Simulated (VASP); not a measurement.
**B2O3: dielectric calculation (part 1 of 2)**

B2O3 (Cmc2₁, 10 atoms in the cell), computed with Kohn-Sham DFT of a periodic cell, PBEsol, VASP PAW PBE potentials, recommended, no spin polarisation (VASP 6.6.1).

The structure derives from a Materials Project entry. It belongs to a series of runs on one base structure; here: grid = ENCUT=500 k=4x4x4 EDIFF=1e-08 PREC=Accurate LREAL=False SIGMA=0.01.

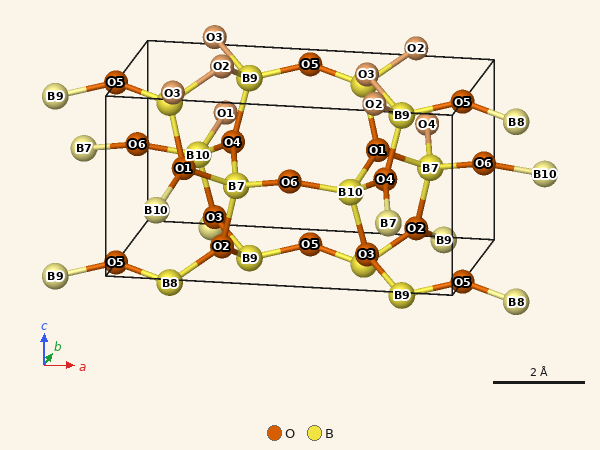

*The structure (ball-and-stick view of the cell 2 times as large as that of the calculation, set on its symmetry axes, seen slightly off an axis; neighbours outside the cell are drawn fainter; atoms are numbered from 1 in the order of the input). An atom can appear more than once, as a periodic image.*

Near neighbours in the periodic cell (some may lie outside the picture): O has 3 B at 1.50 to 1.51 Å; O has 2 B at 1.38 Å; B has 4 O at 1.38 to 1.51 Å.

INCAR:
```
PREC = Accurate
ENCUT = 500
EDIFF = 1E-8
ISMEAR = 0
SIGMA = 0.01
LREAL = F
LASPH = T
NELM = 100
ALGO = Normal
ISIF = 2
LWAVE = F
LCHARG = F
GGA = PS
LEPSILON = T
```

KPOINTS:
```
regular mesh
0
Gamma
  4 4 4
```

POSCAR:
```
B2O3
1.0
    3.9086529575     -2.3092248122      0.0000000000
    3.9086529575      2.3092248122      0.0000000000
    0.0000000000      0.0000000000      4.1334285000
O B
6 4
Direct
    0.3394769800      0.0788778100      0.4184136500
    0.6605230200      0.9211221900      0.9184136500
    0.0788778100      0.3394769800      0.9184136500
    0.9211221900      0.6605230200      0.4184136500
    0.2451189300      0.7548810700      0.0001856300
    0.7548810700      0.2451189300      0.5001856300
    0.6755512700      0.9944400700      0.5677945300
    0.3244487300      0.0055599300      0.0677945300
    0.9944400700      0.6755512700      0.0677945300
    0.0055599300      0.3244487300      0.5677945300
```

Launched with:
```bash
cat potpaw_PBE.64/O/POTCAR potpaw_PBE.64/B/POTCAR > POTCAR
mpirun -np 1 vasp_std > vasp.out
```

OSZICAR:
```
N       E                     dE             d eps       ncg     rms          rms(c)
DAV:   1     0.257774748789E+03    0.25777E+03   -0.26977E+04  1260   0.152E+03
DAV:   2    -0.766201788080E+02   -0.33439E+03   -0.32452E+03  1604   0.350E+02
DAV:   3    -0.889233986524E+02   -0.12303E+02   -0.12265E+02  1512   0.719E+01
DAV:   4    -0.890576175856E+02   -0.13422E+00   -0.13402E+00  1528   0.805E+00
DAV:   5    -0.890596983296E+02   -0.20807E-02   -0.20803E-02  1470   0.985E-01    0.155E+01
DAV:   6    -0.840525766924E+02    0.50071E+01   -0.18967E+01  1488   0.267E+01    0.593E+00
DAV:   7    -0.839377627327E+02    0.11481E+00   -0.81175E-01  1528   0.556E+00    0.350E+00
DAV:   8    -0.839019422824E+02    0.35820E-01   -0.19133E-01  1506   0.312E+00    0.606E-01
DAV:   9    -0.838958748266E+02    0.60675E-02   -0.20053E-02  1506   0.118E+00    0.252E-01
DAV:  10    -0.838959677412E+02   -0.92915E-04   -0.13760E-02  1506   0.802E-01    0.115E-01
[... 92 further cycles ...]
RMM:   3    -0.424962969059E+00    0.81813E-02   -0.16133E-02  2208   0.664E-01    0.654E-01
RMM:   4    -0.437727358731E+00   -0.12764E-01   -0.61177E-03  2224   0.469E-01    0.175E-01
RMM:   5    -0.446222580844E+00   -0.84952E-02   -0.54206E-04  2246   0.141E-01    0.396E-02
RMM:   6    -0.447478606421E+00   -0.12560E-02   -0.73144E-05  2129   0.522E-02    0.548E-03
RMM:   7    -0.447532556456E+00   -0.53950E-04   -0.20566E-06  2230   0.889E-03    0.329E-03
RMM:   8    -0.447625051519E+00   -0.92495E-04   -0.55242E-07  2226   0.525E-03    0.779E-04
RMM:   9    -0.447636311879E+00   -0.11260E-04    0.14729E-07  2249   0.152E-03    0.190E-04
RMM:  10    -0.447635528985E+00    0.78289E-06    0.27742E-07  2183   0.579E-04    0.659E-05
RMM:  11    -0.447635484180E+00    0.44806E-07    0.31729E-07  1915   0.366E-04    0.264E-05
RMM:  12    -0.447635563978E+00   -0.79798E-07    0.32790E-07  1461   0.317E-04    0.502E-06
```

Parts of OUTCAR:
```
PREC = Accurate
   ENCUT = 500
   EDIFF = 1E-8
   ISMEAR = 0
   LREAL = F
   LASPH = T
   NELM = 100
   ISIF = 2
   GGA = PS
   LEPSILON = T

 Found     21 irreducible k-points:

 Following reciprocal coordinates:
            Coordinates               Weight
  0.000000  0.000000  0.000000      1.000000
  0.250000 -0.000000  0.000000      4.000000
  0.500000 -0.000000  0.000000      2.000000
  0.250000  0.250000  0.000000      2.000000
  0.500000  0.250000  0.000000      4.000000
 -0.250000  0.250000  0.000000      2.000000
   k-points           NKPTS =     21   k-points in BZ     NKDIM =     21   number of bands    NBANDS=     30
   number of dos      NEDOS =    301   number of ions     NIONS =     10
   total plane-waves  NPLWV =  38880
   dimension x,y,z NGX =    36 NGY =   36 NGZ =   30
   dimension x,y,z NGXF=    72 NGYF=   72 NGZF=   60
   ions per type =               6   4
   NGX,Y,Z   is equivalent  to a cutoff of  13.18, 13.18, 12.07 a.u.
   NGXF,Y,Z  is equivalent  to a cutoff of  26.37, 26.37, 24.13 a.u.
 SYSTEM =  unknown system
   PREC   = accura    normal or accurate (medium, high low for compatibility)
   ISTART =      0    job   : 0-new  1-cont  2-samecut
   ICHARG =      2    charge: 1-file 2-atom 10-const
   ISPIN  =      1    spin polarized calculation?
   LNONCOLLINEAR =      F non collinear calculations
   LSORBIT =      F    spin-orbit coupling
   LASPH  =      T    aspherical Exc in radial PAW
   ENCUT  =  500.0 eV  36.75 Ry    6.06 a.u.   8.28  8.28  7.54*2*pi/ulx,y,z
   NELM   =    100;   NELMIN=  2; NELMDL= -5     # of ELM steps
   EDIFF  = 0.1E-07   stopping-criterion for ELM
   LREAL  =      F    real-space projection
   EDIFFG = 0.1E-06   stopping-criterion for IOM
   NSW    =      0    number of steps for IOM
   IBRION =     -1    ionic relax: 0-MD 1-quasi-New 2-CG
   NFREE  =      0    steps in history (QN), initial steepest desc. (CG)
   ISIF   =      2    stress and relaxation
   ISYM   =      2    0-nonsym 1-usesym 2-fastsym
   POTIM  = 0.5000    time-step for ionic-motion
   TEBEG  =    0.0;   TEEND  =   0.0 temperature during run
   PSTRESS=    0.0 pullay stress
   NELECT =      48.0000    total number of electrons
   NUPDOWN=      -1.0000    fix difference up-down
   EMIN   =  10.00;   EMAX   =-10.00  energy-range for DOS
   EFERMI =   0.00;   METHOD = LEGACY
   ISMEAR =     0;   SIGMA  =   0.01  broadening in eV -4-tet -1-fermi 0-gaus
   EFERMI_NEDOS =   21; number of points for ismear=-14 and -15
   IALGO  =     38    algorithm
   IMIX   =      4    mixing-type and parameters
     AMIX     =   0.40;   BMIX     =  1.00
     AMIX_MAG =   1.60;   BMIX_MAG =  1.00
  volume/ion in A,a.u.               =       7.46        50.35
  Fermi-wavevector in a.u.,A,eV,Ry     =   1.413223  2.670604 27.173541  1.997199
  Thomas-Fermi vector in A             =   2.534891
   LORBIT       =      0    0 simple, 1 ext, 2 COOP (PROOUT), +10 PAW based schemes
   GGA     = PS    functional components
   LHFCALC =     F    Hartree Fock is set to
   AEXX    =    0.0000 exact exchange contribution
   IVDW    =     0    specifies the selected vdW correction
   LEPSILON=     T    determine dielectric tensor
   LRPA    =     F    only Hartree local field effects (RPA)
 non-spin polarized calculation
 Gauss-broadening in eV      SIGMA  =   0.01
  energy-cutoff  :      500.00
  volume of cell :       74.62
 maximum number of plane-waves:      1913
 NGX is ok and might be reduce to    36
   NGX = 17   NGY = 17   NGZ = 15

--------------------------------------- Ionic step        1  -------------------------------------------

 number of electron      48.0000009 magnetization

 E-fermi :   2.7575     XC(G=0): -11.3844     alpha+bet :-11.9714

 val. band max:        2.7058326481   @ k =   0.0000   0.0000   0.5000
 cond. band min:      11.2130718228   @ k =   0.0000   0.0000   0.0000
 fundamental gap:      8.5072391746
 Fermi energy:         2.7575395688

 k-point     1 :       0.0000    0.0000    0.0000
  band No.  band energies     occupation
      1     -19.3080      2.00000
      2     -16.3250      2.00000
      3     -16.1989      2.00000
      4     -15.9727      2.00000
      5     -15.1082      2.00000
      6     -14.9930      2.00000
      7      -7.2358      2.00000
      8      -6.8614      2.00000
      9      -6.6650      2.00000
     10      -5.1771      2.00000
     11      -4.6379      2.00000
     12      -4.0514      2.00000
     13      -3.0251      2.00000
     14      -2.9188      2.00000
     15      -2.0806      2.00000
     16      -1.3271      2.00000
     17       0.8921      2.00000
     18       0.9269      2.00000
     19       1.2352      2.00000
     20       1.3143      2.00000
     21       1.3303      2.00000
     22       2.1097      2.00000
     23       2.4443      2.00000
     24       2.4650      2.00000
     25      11.2131      0.00000
     26      11.7881      0.00000
     27      12.3091      0.00000
     28      13.0820      0.00000
     29      13.3553      0.00000
     30      14.5970      0.00000

 k-point     2 :       0.2500   -0.0000    0.0000
  band No.  band energies     occupation
      1     -19.0237      2.00000
      2     -17.0933      2.00000
      3     -16.1457      2.00000
      4     -15.6253      2.00000
      5     -15.1876      2.00000
      6     -15.0673      2.00000
      7      -7.0713      2.00000
      8      -6.8160      2.00000
      9      -5.8336      2.00000
     10      -5.2257      2.00000
     11      -4.6098      2.00000
     12      -4.3547      2.00000
     13      -3.0022      2.00000
     14      -2.2620      2.00000
     15      -2.1767      2.00000
     16      -1.5842      2.00000
     17       0.4470      2.00000
     18       0.7261      2.00000
     19       0.8389      2.00000
     20       1.1124      2.00000
     21       1.2860      2.00000
     22       2.1092      2.00000
     23       2.1720      2.00000
     24       2.5277      2.00000
     25      11.8126      0.00000
     26      12.0578      0.00000
     27      12.2753      0.00000
     28      13.2184      0.00000
     29      13.7691      0.00000
     30      14.5957      0.00000

 k-point     3 :       0.5000   -0.0000    0.0000
  band No.  band energies     occupation
      1     -18.3557      2.00000
      2     -18.0651      2.00000
      3     -15.7871      2.00000
      4     -15.7042      2.00000
      5     -15.2949      2.00000
      6     -15.1778      2.00000
      7      -6.5158      2.00000
      8      -6.4832      2.00000
      9      -5.9529      2.00000
     10      -5.5265      2.00000
     11      -4.3778      2.00000
     12      -3.6609      2.00000
     13      -2.9245      2.00000
     14      -2.8398      2.00000
     15      -1.8470      2.00000
     16      -1.5723      2.00000
     17      -0.0590      2.00000
     18       0.0777      2.00000
     19       0.4509      2.00000
     20       1.0444      2.00000
     21       1.3299      2.00000
     22       1.9542      2.00000
     23       2.2949      2.00000
     24       2.5143      2.00000
     25      12.2737      0.00000
     26      12.3616      0.00000
     27      12.3910      0.00000
     28      13.1490      0.00000
     29      14.5321      0.00000
     30      14.7175      0.00000

 k-point     4 :       0.2500    0.2500    0.0000
  band No.  band energies     occupation
      1     -19.1222      2.00000
      2     -16.4335      2.00000
      3     -16.2780      2.00000
      4     -16.0785      2.00000
      5     -15.2316      2.00000
      6     -15.0403      2.00000
      7      -7.3725      2.00000
      8      -6.2050      2.00000
      9      -6.1732      2.00000
     10      -5.1275      2.00000
     11      -4.2954      2.00000
     12      -4.1608      2.00000
     13      -3.6488      2.00000
     14      -3.0814      2.00000
     15      -1.5347      2.00000
     16      -0.9817      2.00000
     17       0.1165      2.00000
     18       0.1881      2.00000
     19       1.0888      2.00000
     20       1.4523      2.00000
     21       1.6897      2.00000
     22       2.0457      2.00000
     23       2.2203      2.00000
     24       2.2707      2.00000
     25      11.6730      0.00000
     26      11.7419      0.00000
     27      12.0065      0.00000
     28      13.2633      0.00000
     29      13.7762      0.00000
     30      13.8063      0.00000
```

Timing: the VASP run behind this (10 atoms in its input) took 11 min of wall time on one MPI rank of Intel Xeon Platinum 8375C (Ice Lake). The host was shared with other jobs, which can slow a run.
